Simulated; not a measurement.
# Cs2LiMoF6 and its Li-free host: average intercalation voltage in Python

What average voltage does Cs2LiMoF6 give? Wanted for Cs2LiMoF6 and its Li-free host: an average intercalation voltage.

All numbers are computed with an electronic-structure code through its Python package. Level of theory: DFT PBE+D3(BJ) with three-body term, plane waves, PAW.

**1. The structure**

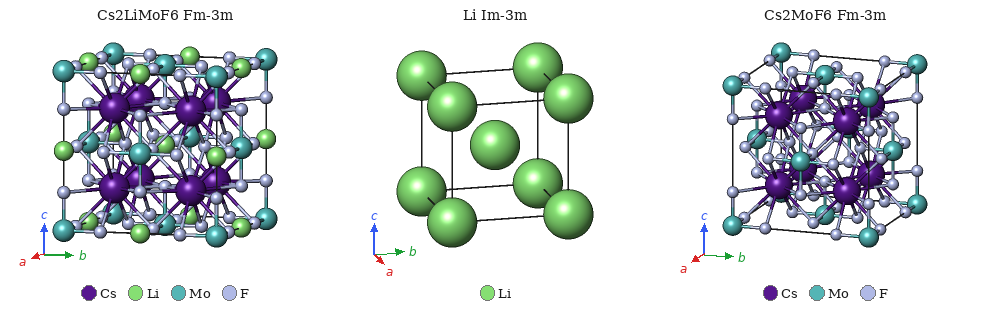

The starting structures, one conventional cell each, each at its own scale.

cs2limof6_cs2limof6.vasp, read by the script:

```text
Cs2LiMoF6
1.0
   0.00000000    4.39897318    4.39897318
   4.39897318    0.00000000    4.39897318
   4.39897318    4.39897318    0.00000000
Cs Li Mo F
2 1 1 6
Direct
   0.25000000    0.25000000    0.25000000
   0.75000000    0.75000000    0.75000000
   0.50000000    0.50000000    0.50000000
   0.00000000    0.00000000    0.00000000
   0.23895100    0.23895100    0.76104900
   0.23895100    0.76104900    0.76104900
   0.76104900    0.76104900    0.23895100
   0.23895100    0.76104900    0.23895100
   0.76104900    0.23895100    0.76104900
   0.76104900    0.23895100    0.23895100
```

cs2limof6_li.xyz, read by the script:

```xyz
1
Lattice="-1.75465 1.75465 1.75465 1.75465 -1.75465 1.75465 1.75465 1.75465 -1.75465" Properties=species:S:1:pos:R:3 pbc="T T T"
Li    0.00000000    0.00000000    0.00000000
```

**2. Script**

cs2limof6.py

```python
"""Removing Li from Cs2LiMoF6: voltage and change of volume, after relaxing atoms and volume at fixed cell shape."""

from collections import Counter
import warnings

import dft as az
from ase.io import read
import numpy as np

POLARISED = {"Cs2MoF6", "Cs2LiMoF6"}


def ground_state(name, crystal):
    calc = (
        crystal.calculation()
        .functional("pbe", dispersion="d3bjatm")
        .basis(420)
        .kpoints(spacing=0.33)
        .occupations("fermi_dirac", width=0.1)
        .band_table()
    )
    if name in POLARISED:
        calc = calc.spin("collinear")
    calc = calc.relax(force_tolerance=0.01, fix_cell=["shape"])
    return calc.run()


def counts(outcome):
    return Counter(site.symbol for site in outcome.lattice.sites)


def gap_ev(outcome):
    # nan where the run reports no band edges: a metal, overlapping bands, or a gap that is small against the smearing
    edges = outcome.report.get("band_edges_ev")
    return edges[1] - edges[0] if edges else float("nan")

warnings.simplefilter("ignore", az.DeckWarning)

phases = {}
atoms = read("cs2limof6_cs2limof6.vasp", format="vasp")
cs2limof6 = az.Crystal.from_ase(atoms).moments(Mo=1.0)
phases["Cs2LiMoF6"] = cs2limof6
li = az.Crystal.from_extxyz("cs2limof6_li.xyz")
phases["Li"] = li
# the host keeps the framework and loses every mobile ion
host = phases["Cs2LiMoF6"].resolved()
for site in phases["Cs2LiMoF6"].resolved().sites:
    if site.symbol == "Li":
        host = host.vacancy("Li", at=site.position)
phases["Cs2MoF6"] = host.resolved()

done = {name: ground_state(name, crystal) for name, crystal in phases.items()}

full, empty, metal = done["Cs2LiMoF6"], done["Cs2MoF6"], done["Li"]
n = counts(full)["Li"]
reaction = full.report["energy_sigma0_ev"] - empty.report["energy_sigma0_ev"] - n * metal.report["energy_sigma0_ev"] / len(metal.lattice.sites)
voltage = -reaction / n
v_full, v_empty = (abs(np.linalg.det(o.lattice.cell_ang)) for o in (full, empty))
print(f"average voltage {voltage:.3f} V for {n} Li per cell")
print(f"cell volume {v_empty:.2f} -> {v_full:.2f} A^3 on insertion ({100 * (v_full / v_empty - 1):+.1f} %)")
print("gaps on the mesh (eV): full", round(gap_ev(full), 2), "empty", round(gap_ev(empty), 2))
for o in (full, empty):
    print([f"{s.symbol}{m:+.2f}" for s, m in zip(o.lattice.sites, o.report["site_moments_mub"]) if abs(m) > 0.05])
```

**3. The run**

On the command line:

```
python cs2limof6.py
```

Log:

```text
average voltage 2.039 V for 1 Li per cell
cell volume 194.75 -> 164.31 A^3 on insertion (-15.6 %)
gaps on the mesh (eV): full nan empty nan
['Mo+1.71']
['Mo+1.08']
```

Run time: 3 min. Hardware: 1 thread of Arm Neoverse V1, shared host; peak memory 0.72 GiB.

**4. The runs side by side**

From the records of these 3 runs:

```tsv
run	system	space group at the end	spin polarised	energy (eV/atom)	final volume (Å³/atom)	pressure (GPa)	moment (μB/cell)	SCF cycles in all	CPU time (s)
1	Cs2LiMoF6 (10 atoms)	Fm-3m	yes	-2136.3320	16.43	-0.02	3.00	44	66
2	Li (1 atom)	Im-3m	not set	-204.8461	18.59	-0.03	0.00	19	2.6
3	Cs2MoF6 (9 atoms)	Fm-3m	yes	-2350.7150	21.64	0.02	2.00	77	110
```

Energies are extrapolated to zero smearing width, as in the script. Totals carry meaning only in balanced differences at one level of theory.

**5. Path of the relaxation of run 1**

Relaxation path:

| step | energy from step 1 (eV/cell) | largest force component (eV/Å) | pressure (GPa) | volume (Å³) |
| --- | --- | --- | --- | --- |
| 1 | 0.0000 | 0.1355 | -1.70 | 170.25 |
| 2 | -0.0406 | 0.0281 | 0.16 | 164.61 |
| 3 | -0.0400 | 0.0028 | 0.00 | 164.92 |
| 4 | -0.0293 | 0.0022 | -0.16 | 164.92 |
| 5 | -0.0312 | 0.0029 | -0.01 | 164.31 |
| 6 | -0.0287 | 0.0028 | -0.02 | 164.31 |

Step 1 is the start. Steps 4, 6 each repeat the geometry before them on a plane-wave basis chosen anew, so the energy can jump there without any move.

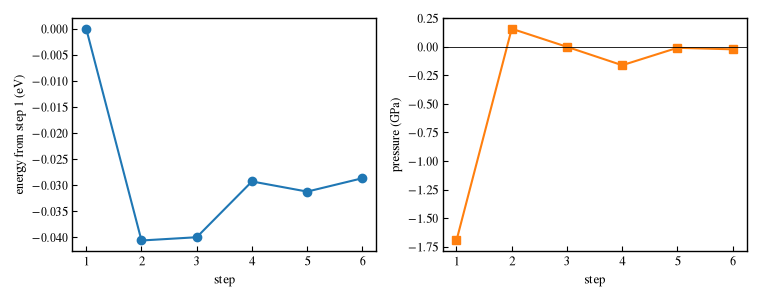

Energy and pressure along the relaxation.

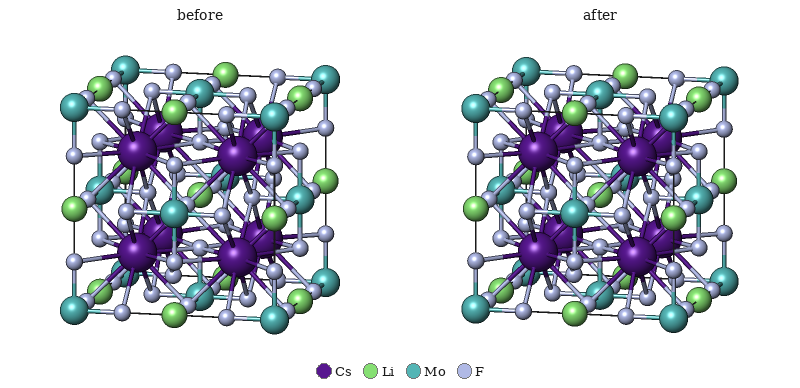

Before and after, at one scale.

Lengths and angles in the start's conventional setting:

|  | before | after | change |
| --- | --- | --- | --- |
| a (Å) | 8.798 | 8.694 | -1.2 % |
| b (Å) | 8.798 | 8.694 | -1.2 % |
| c (Å) | 8.798 | 8.694 | -1.2 % |
| volume (Å³/atom) | 17.02 | 16.43 | -3.5 % |
| shortest distance (Å) | 2.102 | 2.088 | -0.7 % |
| space group (0.01 Å) | Fm-3m | Fm-3m | same |

Forces and stress were held to the start's 48 operations: a distortion of lower symmetry was not tested.

**6. Path of the relaxation of run 3**

The steps of the relaxation:

| step | energy from step 1 (eV/cell) | largest force component (eV/Å) | pressure (GPa) | volume (Å³) |
| --- | --- | --- | --- | --- |
| 1 | 0.0000 | 2.2340 | -5.21 | 170.25 |
| 2 | -1.0908 | 0.3330 | 1.48 | 183.80 |
| 3 | -1.0918 | 0.1530 | -0.78 | 188.26 |
| 4 | -1.1018 | 0.0099 | -0.01 | 186.22 |
| 5 | -1.1769 | 0.0090 | 0.72 | 186.22 |
| 6 | -1.1797 | 0.0015 | 0.57 | 187.89 |
| 7 | -1.1735 | 0.0019 | 0.03 | 193.65 |
| 8 | -1.1959 | 0.0025 | 0.11 | 193.65 |
| 9 | -1.1937 | 0.0002 | 0.01 | 194.75 |
| 10 | -1.1972 | 0.0003 | 0.02 | 194.75 |

Step 1 is the start. Steps 5, 8, 10 each repeat the geometry before them on a plane-wave basis chosen anew, so the energy can jump there without any move. The walk judges its steps with a correction for the finite basis (Pulay term) that this column leaves out, so accepted steps can climb here and lower ones be refused.

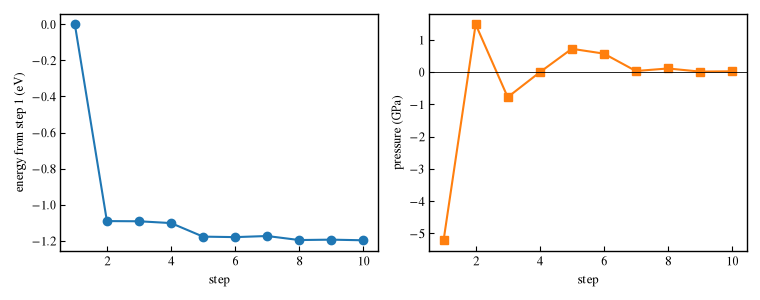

Energy and pressure along the relaxation.

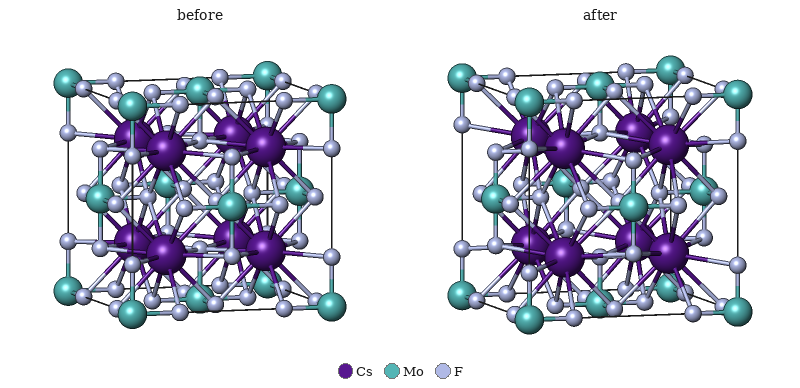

Before and after, at one scale.

Lengths and angles in the start's conventional setting:

|  | before | after | change |
| --- | --- | --- | --- |
| a (Å) | 8.798 | 9.201 | +4.6 % |
| b (Å) | 8.798 | 9.201 | +4.6 % |
| c (Å) | 8.798 | 9.201 | +4.6 % |
| volume (Å³/atom) | 18.92 | 21.64 | +14.4 % |
| shortest distance (Å) | 2.102 | 1.973 | -6.1 % |
| space group (0.01 Å) | Fm-3m | Fm-3m | same |

The run keeps the 48 symmetry operations of the start, so it could not have lowered the symmetry.

**7. Results**

```
       quantity    value
average voltage  2.039 V
  runs compared        3
```

**Reading.** The voltage is an average between the two end compositions, without entropy or volume terms. The average voltage against Li metal is 2.039 V for 1 Li a cell, and insertion changes the volume by -15.6 % with the cell's shape held. In run 1, the volume shrank by 3.5 % over 3 moves, and the space group stayed Fm-3m. In run 3, the volume grew by 14.4 % over 6 moves, and the space group stayed Fm-3m. Reading the output:
- For the metals among these cells the mesh is coarse, so their volumes and pressures are rough.
- Atoms and volume are relaxed with the cell's shape held, which in cells of lower than cubic symmetry can hide stresses and shift volumes.
- The emptied host keeps the framework's symmetry and may not be a stable phase; the voltage is an average over full removal at zero temperature. Magnetic phases start from parallel moments and may not end in their lowest magnetic state. Mesh, spin state and self-interaction can shift such a voltage by tenths of a volt.
